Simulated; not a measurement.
**Single-point calculation of SiC**

The run: single-point calculation of SiC (32 atoms in the cell). Method and program: DFT, PBEsol, dispersion d3bjatm, plane waves, PAW, no spin polarisation.

The structure derives from a Materials Project entry.

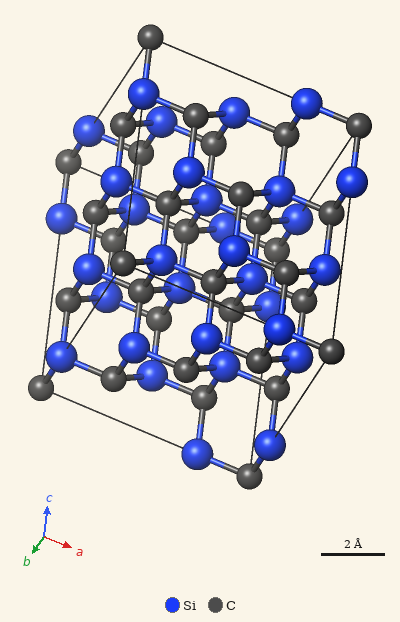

The structure (ball-and-stick view of the cell of the calculation, seen at an oblique angle). An atom can appear more than once, as a periodic image.

## Input file
```yaml
crystal:
  lattice:
    - [4.3567947568, 4.3567947568, -4.3567947568]
    - [-4.3567947568, -4.3567947568, -4.3567947568]
    - [-4.3567947568, 4.3567947568, 4.3567947568]
  atoms:
    - { symbol: Si, position: [0.25, 0.5, 0.0] }
    - { symbol: Si, position: [0.5, 0.25, 0.0] }
    - { symbol: Si, position: [0.75, 0.0, 0.0] }
    - { symbol: Si, position: [0.75, 0.5, 0.5] }
    - { symbol: Si, position: [0.0, 0.5, 0.25] }
    - { symbol: Si, position: [0.25, 0.25, 0.25] }
    - { symbol: Si, position: [0.5, 0.0, 0.25] }
    - { symbol: Si, position: [0.75, 0.75, 0.25] }
    - { symbol: Si, position: [0.0, 0.75, 0.0] }
    - { symbol: Si, position: [0.5, 0.5, 0.75] }
    - { symbol: Si, position: [0.75, 0.25, 0.75] }
    - { symbol: Si, position: [0.0, 0.25, 0.5] }
    - { symbol: Si, position: [0.25, 0.0, 0.5] }
    - { symbol: Si, position: [0.5, 0.75, 0.5] }
    - { symbol: Si, position: [0.0, 0.0, 0.75] }
    - { symbol: Si, position: [0.25, 0.75, 0.75] }
    - { symbol: C, position: [0.25, 0.5, 0.25] }
    - { symbol: C, position: [0.5, 0.25, 0.25] }
    - { symbol: C, position: [0.75, 0.0, 0.25] }
    - { symbol: C, position: [0.75, 0.5, 0.75] }
    - { symbol: C, position: [0.0, 0.5, 0.5] }
    - { symbol: C, position: [0.25, 0.25, 0.5] }
    - { symbol: C, position: [0.5, 0.0, 0.5] }
    - { symbol: C, position: [0.75, 0.75, 0.5] }
    - { symbol: C, position: [0.0, 0.75, 0.25] }
    - { symbol: C, position: [0.5, 0.5, 0.0] }
    - { symbol: C, position: [0.75, 0.25, 0.0] }
    - { symbol: C, position: [0.0, 0.25, 0.75] }
    - { symbol: C, position: [0.25, 1.0, 0.75] }
    - { symbol: C, position: [0.5, 0.75, 0.75] }
    - { symbol: C, position: [0.0, 0.0, 0.0] }
    - { symbol: C, position: [0.25, 0.75, 0.0] }
basis:
  ecutwfc: 420
  xc_grid: 2
kpoints:
  mp_grid: { grid: [2, 2, 2], shift: [0.5, 0.5, 0.5] }
hamiltonian:
  xc: pbesol
  dispersion: d3bjatm
scf:
  occupations: { method: gaussian, width: 0.02 }
  n_extra_bands: 4
output:
  forces: true
  eigenvalues: true
  stress: true
```

Run on 8 threads of INTEL XEON PLATINUM @ 2.30GHz (Emerald Rapids), 24 GiB of memory available, shared host.

Command:
```bash
dft run input.yaml --threads 8 --pin off --max-ram 16384MiB --backend cpu --events-out ev --progress --plain --runs-dir out
```

## What the program printed
```
scf.n_extra_bands = 4 over 64 filled bands (N_el = 128.0): the run solves 68 bands
Engine: dft, x86_64-unknown-linux-gnu
Pseudopotentials: kind: paw
Pseudopotential: Si, paw, valence charge 4, recommended cutoff 420 eV (normal), Si.paw
Pseudopotential: C, paw, valence charge 4, recommended cutoff 420 eV (normal), C.paw
Functional definition: PBEsol
  exchange = pbesol_x
  correlation = pbesol_c
Crystal: 32 atoms, lattice volume = 330.797 Å³
Basis set: ecut = 420 eV, 6531 PW (Γ), exchange–correlation on 108×108×108 points (8 copies of the dense FFT grid, shifted against one another)
Bands: 68, of which v1, the nominal top of the filled ones, is band 64 counted from 1 (63 counted from 0)
Symmetry: 384 space group operations
Space group: F-43m (ITA 216), of the structure as read, at distance tolerance 6.9e-5 Å
k-points: 2 of 8 (time reversal used)
Non-local potential: Si, projectors of the file, l = 0: 2, l = 1: 2, l = 2: 2
Non-local potential: C, projectors of the file, l = 0: 2, l = 1: 2, l = 2: 1
PAW form: soft (Blöchl's): semilocal exchange-correlation on the pseudo side does not see the compensation charge
PAW frozen core: Si, regenerated for the run's functional, and the local potential with it (the file was generated under x = pbe(κ = 0.804, μ = 0.2195149727645171), c = pbe(β = 0.06672455060314922))
PAW frozen core: C, regenerated for the run's functional, and the local potential with it (the file was generated under x = pbe(κ = 0.804, μ = 0.2195149727645171), c = pbe(β = 0.06672455060314922))
PAW one-centre angular grid: Si, 110 points (default); XC on 64 Gauss nodes
PAW one-centre angular grid: C, 110 points (default); XC on 64 Gauss nodes
Initial density: superposition of atomic densities (neutral atoms: chi_scale 0, normalization atom), corrected by the library's trained network
Initial wavefunctions: pseudopotential atomic-orbital guess
Functional: x = pbesol(κ = 0.804, μ = 0.12345679012345678), c = pbesol(β = 0.046)
SCF iter   1: F=—  HF=-13906.504622 eV  |F-HF|=—  |Δ(HF+E_count)|=         —  Δρ=7.88e-3  dr2=2.48e-1  ethr=1.77e-3  ⟨swp⟩=6.5  Hψ=688  notcnv=0
preconditioner: auto → Resta (q_TF=auto, 2.329 Å⁻¹)  ε∞=7.4  [insulator: Δε(μ)=2.487 eV  Ē_g=9.125 eV  σ=0.020 eV  W_gap=1.00  n_scr=78 (ndim 8)  ℏωp=23.1 eV  f_vac=0.000  D(μ)=0.00/eV (n_scr^D=0)  ε∞_Penn≈7.4]
SCF iter   2: F=—  HF=-13906.434068 eV  |F-HF|=—  |Δ(HF+E_count)|=   7.06e-2  Δρ=2.47e-3  dr2=2.44e-2  ethr=1.94e-4  ⟨swp⟩=2.5  Hψ=281  notcnv=0
SCF iter   3: F=—  HF=-13906.428566 eV  |F-HF|=—  |Δ(HF+E_count)|=   5.50e-3  Δρ=7.92e-4  dr2=1.81e-3  ethr=1.90e-5  ⟨swp⟩=2.0  Hψ=235  notcnv=0
SCF iter   4: F=—  HF=-13906.428585 eV  |F-HF|=—  |Δ(HF+E_count)|=   1.84e-5  Δρ=9.33e-5  dr2=1.54e-5  ethr=1.41e-6  ⟨swp⟩=2.5  Hψ=268  notcnv=0
SCF iter   5: F=—  HF=-13906.428551 eV  |F-HF|=—  |Δ(HF+E_count)|=   3.31e-5  Δρ=1.48e-5  dr2=6.07e-7  ethr=1.21e-8  ⟨swp⟩=3.0  Hψ=264  notcnv=0
SCF iter   6: F=-13906.428552 eV  HF=-13906.428552 eV  |F-HF|=3.93e-10  |Δ(HF+E_count)|=   2.87e-7  Δρ=1.21e-6  dr2=5.45e-9  ethr=7.81e-11  ⟨swp⟩=7.5  Hψ=688  notcnv=0
SCF 1 converged in 6 iterations: F = -13906.428552 eV  dr2 = 5.45e-9
  greatest PAW one-centre occupation: 0.643 electrons in one spin orbital (limit 2), on the C atom at site 31 (counted from 0), in its partial waves of l = 0
```

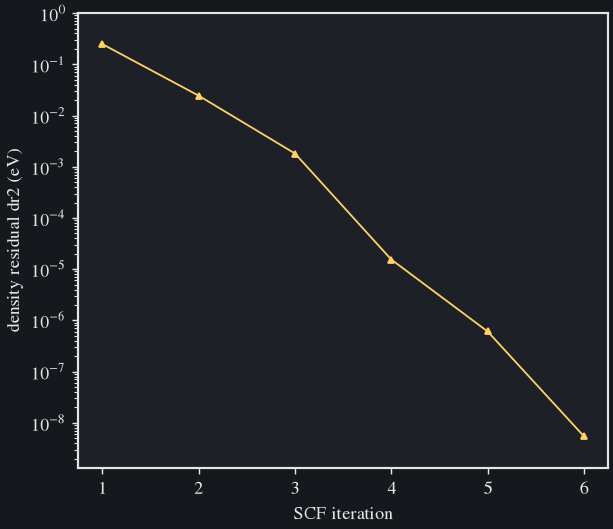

Convergence of the self-consistent field: density residual dr2 against the SCF iteration. The residual falls at every step.

```
SCF converged after 6 iterations
Free energy (F): -13906.428552 eV
Harris-Foulkes:  -13906.428552 eV  (|F-HF|=3.93e-10)
Internal energy: -13906.428552 eV  (E = F + TS)
E sigma→0 (E₀):  -13906.428552 eV
Fermi energy:    10.113061 eV
--- Per-component energies (eV) ---
  E_band       = 450.422646
  E_kinetic    = 2165.011546
  E_local      = -1660.179625  (includes V_loc(G=0)·N_el)
  E_nonlocal   = 831.788805
  E_hartree    = 504.633698
  E_xc         = -1674.014739
  E_vxc        = -1746.495170  (∫ρ·V_xc dr)
  E_paw        = -9509.542622  (= ΣΔE_a)
  E_vpaw       = -148.968716  (= ΣTr[D̂ρ^β])
  E_aug_tail   = 0.000179  (compensation charges beyond the density's cutoff)
  E_ewald      = -4557.800981
  E_disp       = -7.167391  (pairwise vdW)
  E_core_change = 0.842579  (= ΣΔE_core)
  E_smearing   = -0.000000  (= −TS)
  E_closure    = -0.000000  (closes the sum)
  Σ components = -13906.428552   (vs F -13906.428552, Δ=0.00e0)
--- Forces (eV/Å), atoms counted from 1 ---
  atom   1  Si    -0.00000000    -0.00000000    -0.00000000
  atom   2  Si    -0.00000000     0.00000000    -0.00000000
  atom   3  Si    -0.00000000    -0.00000000     0.00000000
  atom   4  Si    -0.00000000     0.00000000    -0.00000000
  atom   5  Si    -0.00000000    -0.00000000     0.00000000
  atom   6  Si    -0.00000000     0.00000000    -0.00000000
  atom   7  Si    -0.00000000    -0.00000000     0.00000000
  atom   8  Si    -0.00000000     0.00000000    -0.00000000
  atom   9  Si    -0.00000000    -0.00000000     0.00000000
  atom  10  Si    -0.00000000    -0.00000000    -0.00000000
  atom  11  Si    -0.00000000    -0.00000000    -0.00000000
  atom  12  Si    -0.00000000     0.00000000    -0.00000000
  atom  13  Si    -0.00000000    -0.00000000    -0.00000000
  atom  14  Si    -0.00000000    -0.00000000    -0.00000000
  atom  15  Si    -0.00000000     0.00000000    -0.00000000
  atom  16  Si    -0.00000000    -0.00000000     0.00000000
  atom  17  C      0.00000000    -0.00000000    -0.00000000
  atom  18  C      0.00000000    -0.00000000    -0.00000000
  atom  19  C      0.00000000    -0.00000000     0.00000000
  atom  20  C      0.00000000    -0.00000000    -0.00000000
  atom  21  C      0.00000000    -0.00000000     0.00000000
  atom  22  C      0.00000000    -0.00000000    -0.00000000
  atom  23  C      0.00000000    -0.00000000     0.00000000
  atom  24  C      0.00000000    -0.00000000    -0.00000000
  atom  25  C     -0.00000000    -0.00000000    -0.00000000
  atom  26  C      0.00000000    -0.00000000    -0.00000000
  atom  27  C      0.00000000    -0.00000000     0.00000000
  atom  28  C      0.00000000    -0.00000000    -0.00000000
  atom  29  C      0.00000000    -0.00000000    -0.00000000
  atom  30  C      0.00000000    -0.00000000     0.00000000
  atom  31  C      0.00000000    -0.00000000     0.00000000
  atom  32  C      0.00000000    -0.00000000     0.00000000
  max |Σ_I F_I| component: 1.19e-23 eV/Å
--- Stress (GPa, compression-positive) ---
       -3.226011       0.000000       0.000000
        0.000000      -3.226011       0.000000
        0.000000       0.000000      -3.226011
  P = ⅓ Tr σ = -3.2260 GPa (-32.260 kbar)
--- Band table (eV) ---
  k-point 0: bands = ["-4.7957", "-4.7957", "-4.7957", "-4.7957", "-2.0137", "-2.0137", "-2.0137", "-2.0137", "-2.0137", "-2.0137", "-2.0137", "-2.0137", "-2.0137", "-2.0137", "-2.0137", "-2.0137", "2.3338", "2.3338", "2.3338", "2.3338", "2.3338", "2.3338", "2.3338", "2.3338", "2.3338", "2.3338", "2.3338", "2.3338", "5.1147", "5.1147", "5.1147", "5.1147", "5.4393", "5.4393", "5.4393", "5.4393", "5.4393", "5.4393", "5.4393", "5.4393", "5.4393", "5.4393", "5.4393", "5.4393", "7.1045", "7.1045", "7.1045", "7.1045", "7.1045", "7.1045", "7.1045", "7.1045", "7.1045", "7.1045", "7.1045", "7.1045", "8.8209", "8.8209", "8.8209", "8.8209", "8.8209", "8.8209", "8.8209", "8.8209", "13.0505", "13.0505", "13.0505", "13.0505"]
  k-point 1: bands = ["-5.5896", "-4.0167", "-4.0167", "-4.0167", "-4.0167", "-2.7098", "-2.7098", "-2.7098", "-2.7098", "-2.5291", "-1.5006", "-1.5006", "-1.5006", "-1.5006", "-0.8121", "-0.8121", "1.8345", "1.8345", "1.8345", "1.8345", "1.9062", "1.9062", "2.5744", "2.5744", "2.5744", "2.5744", "3.4869", "4.1126", "4.1126", "4.1126", "4.1126", "4.9347", "4.9347", "4.9347", "4.9347", "5.3200", "5.3200", "5.3390", "5.3390", "6.5416", "6.5416", "6.5416", "6.5416", "6.5506", "6.5506", "6.5686", "6.5686", "6.5686", "6.5686", "6.9923", "6.9923", "6.9923", "6.9923", "8.1466", "8.1466", "8.1466", "8.1466", "8.3050", "8.3050", "8.3050", "8.3050", "8.3163", "8.7264", "8.7264", "11.4051", "12.3908", "12.3908", "14.1312"]
```

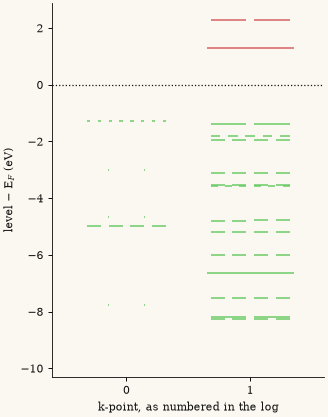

Kohn–Sham levels near the Fermi level (dotted) at the few k-points that the log prints; levels within 0.02 eV of each other stand side by side. Among these points the highest filled and lowest empty levels are 2.58 eV apart, which is the gap on the mesh.

## Key numbers

| quantity | value |
| --- | --- |
| outcome | converged |
| space group (tolerance 0.01 Å) | F-43m (216) |
| electrons treated | 128 |
| free energy | −13906.4286 eV |
| Fermi energy | 10.113 eV |
| gap on the k-point mesh | 2.58 eV |
| pressure | −3.23 GPa |
| largest force (length of the vector) | under 0.001 eV/Å |
| wall time | 0.8 s (CPU time 4.7 s) |
| peak memory | 0.65 GiB |

## Notes

Settings chosen away from the usual ones: scf.n_extra_bands set to 4; hamiltonian.dispersion set to d3bjatm.
